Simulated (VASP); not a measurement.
# ZnS: electron bands, by element

Wurtzite (ZnS) in the hexagonal space group P6₃mc, a = 3.811 Å and c = 6.234 Å. An r²SCAN calculation by VASP (a plane-wave cutoff of 350 eV and 6 × 6 × 4 k-points). The size of the dots shows how much of each state lies on each element, as shares of the weight projected on atoms.

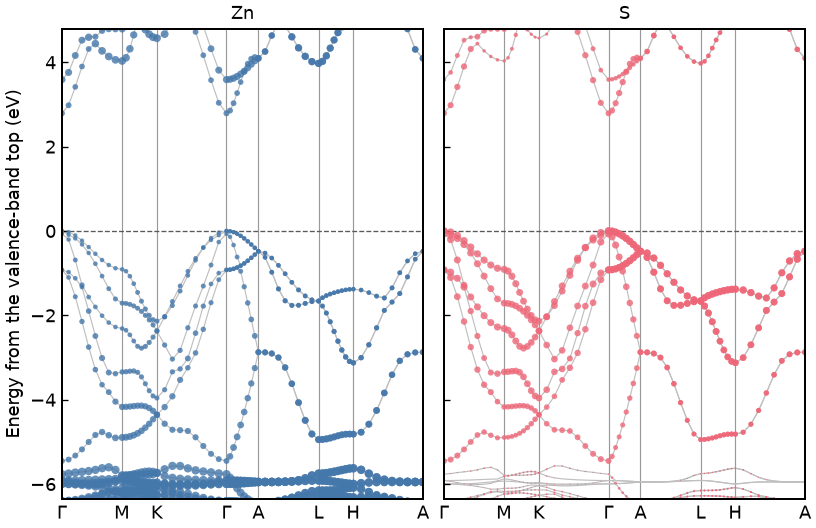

At the valence-band top, at Γ, 74 % of the weight lies on S and 26 % on Zn. At the conduction-band bottom, at Γ, 50 % of the weight lies on Zn and 50 % on S. Both band edges lie at Γ on this path. The smallest gap on the path, 2.79 eV, is a vertical one to within 0.01 eV.

Cost of the run (VASP, SCF and bands, r2SCAN, ZnS, 4 atoms, k-mesh 6×6×4, cutoff 350 eV): 43 s of wall time on 8 MPI ranks of Intel Xeon Platinum 8259CL at 2.50GHz (Skylake/Cascade Lake), shared host.
